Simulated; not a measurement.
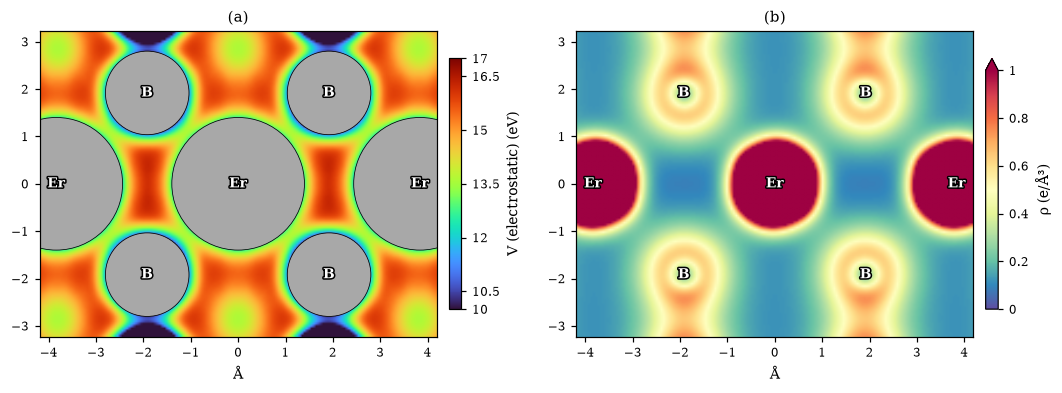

ErB₂. (a) electrostatic potential energy of an electron; (b) valence electron density on the (110) plane of the conventional cell. Grey discs cover the atomic cores in the potential map.

Space group P6/mmm; computed pressure about −6 GPa in this cell; the SCF solution may not be the lowest one; no Hubbard U on the f states and no spin–orbit coupling; the program warned that a lower state may break the symmetry and an open shell was started evenly filled; spin-polarised.

The calculation used an electronic-structure code, Kohn-Sham DFT of a periodic cell, PBE, built-in PAW.

The density is the valence pseudo-density of a PAW calculation; it isn't the true density close to the nuclei.

Q: Interpret the plot.

A:
- Atoms in the plane: Er and B.
- Er–B (2.71 Å): ρ at the midpoint is about 0.23 e/Å³.
- Between the atoms the lowest density in this plane is 0.09 e/Å³.
- Outside the cores the potential energy rises away from the atoms and is highest about 1.5 Å from the nearest atoms; its zero is arbitrary.

Run time: the PBE single point behind this (3 atoms in its input) needed 53 s (wall time) on 2 threads of Arm Neoverse V1, with a peak memory of 0.49 GiB. The host was shared, so the time is rough. The program was a development build.
